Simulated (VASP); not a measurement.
# TlCrF3 under several levels and settings, part 5 of 6

Aim: see what TlCrF3 gives as the level of theory, the job and the settings change. The cell is invented: it takes the structure of a Materials Project entry for KCrF3 (space group 123 there), with some of its atoms replaced by other elements, volume scaled by an estimate. It may not be a known or stable phase.

VASP 6.6.1, plane waves and PAW; the level of theory is named at each step.

Still holding for the runs below: The cell holds one magnetic atom, so no antiferromagnetic order fits into it.

So far. Step 4 (Reference run): In this run the pressure is 0.01 GPa, with stress components up to 0.63 GPa and forces up to 0.000 eV/Å, so either the cell is not fully relaxed at these settings or the loop stopped before the stress settled. Step 5 (Relaxing cell and atoms (revPBE + D3): It ends with a largest force of 0.010 eV/Å and a pressure of 0.00 GPa.

### Step 8. Self-consistent run (PBE + rVV10 + U, through ASE)

This step: PBE with rVV10, DFT+U (Cr d 5 eV), spin-polarised from a ferromagnetic start (one magnetic atom a cell); plane waves and PAW (Tl_d, Cr_pv, F); invented cell (VASP 6.6.1).

A single point gives energy, forces and stress at these settings. A Hubbard U penalises fractional filling of the localised shell, which semilocal functionals favour.

Input file run.py:

```python
import numpy as np
from ase.calculators.vasp import Vasp
from ase.io import read
from ase.dft.bandgap import bandgap

atoms = read('TlCrF3.cif')

calc = Vasp(
    xc='pbe',
    pp='PBE',
    prec='Accurate',
    encut=520,
    ediff=1e-06,
    nelm=100,
    ismear=0,
    sigma=0.05,
    lreal=False,
    algo='Normal',
    luse_vdw=True,
    bparam=10.0,
    cparam=0.0093,
    lasph=True,
    nbands=31,
    ispin=2,
    ldau=True,
    ldautype=1,
    ldaul=[-1, 2, -1],
    ldauu=[0.0, 5.0, 0.0],
    ldauj=[0.0, 0.5, 0.0],
    ldauprint=1,
    lmaxmix=4,
    lorbit=11,
    lwave=False,
    lcharg=False,
    kpar=2,
    isif=2,
    pp_version='54',
    setups={'Tl': '_d', 'Cr': '_pv', 'F': ''},
    kpts=(5, 5, 5),
    gamma=True,
    txt='vasp.out',
    custom={'IVDW_NL': '2'},
    magmom=[0.0, 3.0, 0.0, 0.0, 0.0],
)
atoms.calc = calc

print("energy (eV):", round(atoms.get_potential_energy(), 6))
print("Fermi level (eV):", round(calc.get_fermi_level(), 4))
print("forces (eV/A):")
print(np.round(atoms.get_forces(), 4))
print("stress (GPa, Voigt, tension positive):", np.round(atoms.get_stress() * 160.21766, 3))
print("magnetic moment (muB):", round(atoms.get_magnetic_moment(), 3))
gap, p1, p2 = bandgap(calc, direct=False)
print("gap on the mesh (eV):", round(gap, 4))
```

Input file TlCrF3.cif:

```cif
data_TlCrF3
_cell_length_a 4.20863871
_cell_length_b 4.20863871
_cell_length_c 4.34077052
_cell_angle_alpha 90.00000000
_cell_angle_beta 90.00000000
_cell_angle_gamma 90.00000000
_space_group_name_H-M_alt 'P4/mmm'
_space_group_name_Hall '-P 4 2'
_space_group_IT_number 123
loop_
_space_group_symop_operation_xyz
'x,y,z'
'-x,-y,-z'
'-y,x,z'
'y,-x,-z'
'-x,-y,z'
'x,y,-z'
'y,-x,z'
'-y,x,-z'
'x,-y,-z'
'-x,y,z'
'-y,-x,-z'
'y,x,z'
'-x,y,-z'
'x,-y,z'
'y,x,-z'
'-y,-x,z'
loop_
_atom_site_label
_atom_site_type_symbol
_atom_site_symmetry_multiplicity
_atom_site_Wyckoff_symbol
_atom_site_fract_x
_atom_site_fract_y
_atom_site_fract_z
_atom_site_occupancy
Tl1 Tl 1 d 0.5000000000 0.5000000000 0.5000000000 1
Cr1 Cr 1 a 0.0000000000 0.0000000000 0.0000000000 1
F1 F 1 b 0.0000000000 0.0000000000 0.5000000000 1
F2 F 2 f 0.0000000000 0.5000000000 0.0000000000 1
```

The projector-augmented-wave data sets are Tl_d, Cr_pv and F (PBE family, release 54).

On the command line:

```
export ASE_VASP_COMMAND="mpirun -np 2 vasp_std"
python run.py
```

Log:

```text
energy (eV): -24.109432
Fermi level (eV): 4.9989
forces (eV/A):
[[0. 0. 0.]
 [0. 0. 0.]
 [0. 0. 0.]
 [0. 0. 0.]
 [0. 0. 0.]]
stress (GPa, Voigt, tension positive): [ 0.842  0.842 -4.848  0.     0.    -0.   ]
magnetic moment (muB): 4.0
gap on the mesh (eV): 0.9656
```

Wall time 42 s (2 MPI ranks of Intel Xeon 6975P-C (Granite Rapids), shared host); peak memory 0.74 GiB.

ASE turned this into the INCAR:

```
ENCUT = 520.000000
SIGMA = 0.050000
BPARAM = 10.000000
CPARAM = 0.009300
EDIFF = 1.00e-06
ALGO = Normal
GGA = PE
PREC = Accurate
ISIF = 2
ISMEAR = 0
ISPIN = 2
KPAR = 2
LDAUPRINT = 1
LDAUTYPE = 1
LMAXMIX = 4
LORBIT = 11
NBANDS = 31
NELM = 100
LDAUL = -1 2 -1
MAGMOM = 1*0.0000 1*3.0000 3*0.0000
LDAUU = 0.0 5.0 0.0
LDAUJ = 0.0 0.5 0.0
LASPH = .TRUE.
LCHARG = .FALSE.
LDAU = .TRUE.
LUSE_VDW = .TRUE.
LWAVE = .FALSE.
LREAL = .FALSE.
IVDW_NL = 2  # <Custom ASE key>
```

The KPOINTS that ASE wrote:

```
KPOINTS created by Atomic Simulation Environment
0
Gamma
5 5 5
0 0 0
```

vasp.out:

```text
[banner, memory and clock lines left out]
running    2 mpi-ranks, on    1 nodes
 distrk:  each k-point on    1 cores,    2 groups
 distr:  one band on    1 cores,    1 groups

 POSCAR found type information on POSCAR TlCrF
 POSCAR found :  3 types and       5 ions
 [... a notice as in an earlier step ...]

 LDA part: xc-table for (Slater+PW92), standard interpolation
 POSCAR, INCAR and KPOINTS ok, starting setup
 FFT: planning ... GRIDC
 FFT: planning ... GRID_SOFT
 FFT: planning ... GRID
 WAVECAR not read
 entering main loop
       N       E                     dE             d eps       ncg     rms          rms(c)
Total rVV10 correction in eV:      1.7775613    48.2939844
Total rVV10 correction in eV:      1.7775613    48.2939844
DAV:   1     0.438777897973E+03    0.43878E+03   -0.25196E+04  2232   0.149E+03
DAV:   2     0.382569197966E+01   -0.43495E+03   -0.41464E+03  2533   0.412E+02
DAV:   3    -0.240996206089E+02   -0.27925E+02   -0.27662E+02  2596   0.110E+02
DAV:   4    -0.244629555487E+02   -0.36333E+00   -0.36277E+00  2513   0.132E+01
DAV:   5    -0.244706401234E+02   -0.76846E-02   -0.76831E-02  2778   0.186E+00    0.144E+01
Total rVV10 correction in eV:      1.8183444    48.2939831
Total rVV10 correction in eV:      1.8183444    48.2939831
DAV:   6    -0.235725649654E+02    0.89808E+00   -0.25974E+01  2462   0.360E+01    0.144E+01
Total rVV10 correction in eV:      1.8305725    48.2939835
Total rVV10 correction in eV:      1.8305725    48.2939835
DAV:   7    -0.239046864776E+02   -0.33212E+00   -0.26055E+00  2424   0.193E+01    0.792E+00
Total rVV10 correction in eV:      1.8440422    48.2939832
Total rVV10 correction in eV:      1.8440422    48.2939832
DAV:   8    -0.239830985666E+02   -0.78412E-01   -0.82175E-01  2544   0.530E+00    0.551E+00
Total rVV10 correction in eV:      1.8671192    48.2939829
Total rVV10 correction in eV:      1.8671192    48.2939829
DAV:   9    -0.239953774836E+02   -0.12279E-01   -0.51991E-01  2745   0.436E+00    0.272E+00
Total rVV10 correction in eV:      1.8763579    48.2939829
Total rVV10 correction in eV:      1.8763579    48.2939829
DAV:  10    -0.240839299659E+02   -0.88552E-01   -0.16327E-01  2558   0.257E+00    0.264E+00
Total rVV10 correction in eV:      1.8779350    48.2939830
Total rVV10 correction in eV:      1.8779350    48.2939830
DAV:  11    -0.241039278396E+02   -0.19998E-01   -0.15075E-02  2528   0.754E-01    0.167E+00
Total rVV10 correction in eV:      1.8806931    48.2939829
Total rVV10 correction in eV:      1.8806931    48.2939829
DAV:  12    -0.241074715279E+02   -0.35437E-02   -0.22703E-03  2580   0.330E-01    0.110E+00
Total rVV10 correction in eV:      1.8840613    48.2939829
Total rVV10 correction in eV:      1.8840613    48.2939829
DAV:  13    -0.241092199377E+02   -0.17484E-02   -0.13719E-03  2462   0.252E-01    0.246E-01
Total rVV10 correction in eV:      1.8840163    48.2939829
Total rVV10 correction in eV:      1.8840163    48.2939829
DAV:  14    -0.241094265385E+02   -0.20660E-03   -0.26888E-04  2435   0.108E-01    0.528E-02
Total rVV10 correction in eV:      1.8839805    48.2939829
Total rVV10 correction in eV:      1.8839805    48.2939829
DAV:  15    -0.241094299994E+02   -0.34609E-05   -0.28189E-05  2649   0.397E-02    0.137E-02
Total rVV10 correction in eV:      1.8840199    48.2939829
Total rVV10 correction in eV:      1.8840199    48.2939829
DAV:  16    -0.241094313216E+02   -0.13222E-05   -0.18037E-06  2086   0.102E-02    0.863E-03
Total rVV10 correction in eV:      1.8841037    48.2939829
Total rVV10 correction in eV:      1.8841037    48.2939829
DAV:  17    -0.241094321454E+02   -0.82386E-06   -0.10729E-06  1739   0.791E-03
Total rVV10 correction in eV:      1.8841356    48.2939829
Total rVV10 correction in eV:      1.8841356    48.2939829
Total rVV10 correction in eV:      1.8841237    48.2939829
Total rVV10 correction in eV:      1.8841237    48.2939829
   1 F= -.24109432E+02 E0= -.24109432E+02  d E =-.404496E-12  mag=     4.0000
```

From OUTCAR (step 8):

```text
   NELECT =      46.0000    total number of electrons

atom =   2  type =  2  l = 2

 onsite density matrix

spin component  1

  0.9507  0.0000  0.0000  0.0000  0.0000
  0.0000  0.9412  0.0000  0.0000  0.0000
  0.0000  0.0000  0.9722 -0.0000  0.0000
  0.0000  0.0000 -0.0000  0.9412 -0.0000
  0.0000  0.0000  0.0000 -0.0000  0.1082

spin component  2

  0.0164 -0.0000  0.0000 -0.0000 -0.0000
 -0.0000  0.0136  0.0000  0.0000 -0.0000
  0.0000  0.0000  0.0540  0.0000  0.0000
 -0.0000  0.0000  0.0000  0.0136 -0.0000
 -0.0000 -0.0000  0.0000 -0.0000  0.0787

 occupancies and eigenvectors

  o =  0.0136  v =  0.0000  0.0000  0.0000  0.0000  0.0000  0.0000 -1.0000  0.0000  0.0042  0.0000      0.0000  0.0000  0.0000  0.0000  0.0000  0.0000  0.0000  0.0000  0.0000  0.0000
  o =  0.0136  v =  0.0000  0.0000  0.0000  0.0000  0.0000  0.0000 -0.0042 -0.0000 -1.0000 -0.0000      0.0000  0.0000  0.0000  0.0000  0.0000  0.0000  0.0000  0.0000  0.0000  0.0000
  o =  0.0164  v =  0.0000  0.0000  0.0000  0.0000  0.0000  1.0000  0.0000  0.0000  0.0000  0.0000      0.0000  0.0000  0.0000  0.0000  0.0000  0.0000  0.0000  0.0000  0.0000  0.0000
  o =  0.0540  v =  0.0000  0.0000  0.0000  0.0000  0.0000  0.0000 -0.0000 -1.0000  0.0000  0.0000      0.0000  0.0000  0.0000  0.0000  0.0000  0.0000  0.0000  0.0000  0.0000  0.0000
  o =  0.0787  v =  0.0000  0.0000  0.0000  0.0000  0.0000  0.0000 -0.0000 -0.0000  0.0000 -1.0000      0.0000  0.0000  0.0000  0.0000  0.0000  0.0000  0.0000  0.0000  0.0000  0.0000
  o =  0.1082  v =  0.0000  0.0000 -0.0000 -0.0000  1.0000  0.0000  0.0000  0.0000  0.0000  0.0000      0.0000  0.0000  0.0000  0.0000  0.0000  0.0000  0.0000  0.0000  0.0000  0.0000
  o =  0.9412  v =  0.0000  0.1008 -0.0000 -0.9949 -0.0000  0.0000  0.0000  0.0000  0.0000  0.0000      0.0000  0.0000  0.0000  0.0000  0.0000  0.0000  0.0000  0.0000  0.0000  0.0000
  o =  0.9412  v =  0.0000 -0.9949  0.0000 -0.1008 -0.0000  0.0000  0.0000  0.0000  0.0000  0.0000      0.0000  0.0000  0.0000  0.0000  0.0000  0.0000  0.0000  0.0000  0.0000  0.0000
  o =  0.9507  v =  1.0000  0.0000  0.0000  0.0000  0.0000  0.0000  0.0000  0.0000  0.0000  0.0000      0.0000  0.0000  0.0000  0.0000  0.0000  0.0000  0.0000  0.0000  0.0000  0.0000
  o =  0.9722  v =  0.0000  0.0000  1.0000 -0.0000 -0.0000  0.0000  0.0000  0.0000  0.0000  0.0000      0.0000  0.0000  0.0000  0.0000  0.0000  0.0000  0.0000  0.0000  0.0000  0.0000

 E-fermi :   4.9989

 spin component 1
 k-point     1 :       0.0000    0.0000    0.0000
  band No.  band energies     occupation
    ...
     21      -0.1264      1.00000
     22       0.7419      1.00000
     23       1.8809      1.00000
     24       1.8809      1.00000
     25       2.7688      1.00000
     26       6.1451      0.00000
     27       9.5251      0.00000
     28       9.5658      0.00000
     29       9.9465      0.00000
     30       9.9465      0.00000
    ...

 k-point     2 :       0.2000    0.0000    0.0000
  band No.  band energies     occupation
    ...
     21       0.3755      1.00000
     22       1.1028      1.00000
     23       1.8803      1.00000
     24       2.1398      1.00000
     25       2.8920      1.00000
     26       6.3396      0.00000
     27       7.9467      0.00000
     28       9.4942      0.00000
     29       9.8521      0.00000
     30      10.5956      0.00000
    ...

  Total       -0.4038885     -0.4038885      2.3262952      0.0000000     -0.0000000     -0.0000000
  in kB       -8.4163140     -8.4163140     48.4758347      0.0000000     -0.0000000     -0.0000000
  external PRESSURE =      10.5477356 kB  Pullay stress =       0.0000000 kB

  FREE ENERGIE OF THE ION-ELECTRON SYSTEM (eV)
  ---------------------------------------------------
  free  energy   TOTEN  =       -24.1094321454 eV

  energy  without entropy=      -24.1094321454  energy(sigma->0) =      -24.10943215

 magnetization (x)
# of ion       s       p       d       tot
------------------------------------------
    1       -0.000   0.000   0.001   0.001
    2        0.045   0.020   3.727   3.792
    3        0.005   0.028   0.000   0.034
    4        0.002   0.007   0.000   0.009
    5        0.002   0.007   0.000   0.009
--------------------------------------------------
tot          0.054   0.064   3.728   3.845

[... 6 parts as in an earlier step ...]

[... 17 further parts left out ...]
```

The gap is read on the k-mesh alone, so it is an upper bound where the band edges lie off the mesh. Direct gaps are counted within one spin.

A gap read on the k-mesh alone can miss the band edges.

This step gave:

- SCF cycles: 17
- irreducible k-points: 18
- symmetry operations: 16
- free energy (TOTEN): -24.11 eV
- Fermi energy: 4.999 eV
- pressure: 1.055 GPa
- metallic: no
- valence top at k: 0.4, 0.4, 0.4
- conduction bottom at k: 0.4, 0, 0
- least direct gap on the k-mesh, within one spin: 2.374 eV
- gap on the k-mesh: 0.9656 eV

Spin moment in the PAW sphere by atom:

| atom | spin moment in the PAW sphere (μB) |
| --- | --- |
| Tl1 | 0.00 |
| Cr2 | 3.79 |
| F3 | 0.03 |
| F4 | 0.01 |
| F5 | 0.01 |

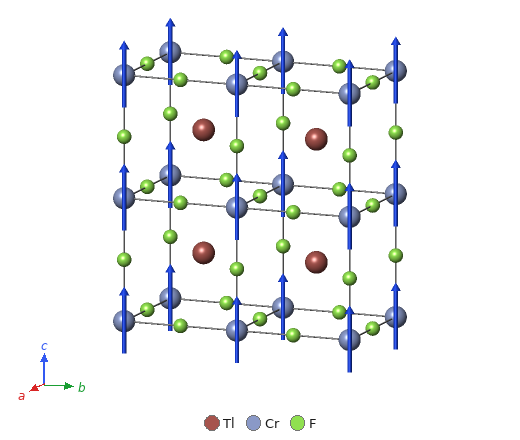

Spin moment in the PAW sphere as arrows, the longest 3.79 μB. Up and down stand for the sign. Arrows give size and sign along the axis of quantisation, drawn up and down the page. 1×2×2 cells are drawn. Some periodic images of atoms are drawn too.

At these settings, which differ from those of the relaxation, the cell is under a pressure of 1.1 GPa.

(Continued in part 6 of 6.)

[Lines on the potential files, build, host, timing and source positions are cut from VASP's logs without a mark.]

[Logs are printed without paths, hosts, clocks, repeated set-up lines and the standing remarks that a program may print on its own settings, such as how far it seeks lower states.]

[Hosts, paths, dates, database ids (printed as entryN), source tags and the programs' standing remarks are cut or masked in the printed files.]

[A measured line is paired with the nearest computed mode of its activity, which favours agreement.]

[In band tables of VASP the shares of atoms and orbitals are scaled to a sum of 1 inside the atoms' spheres.]
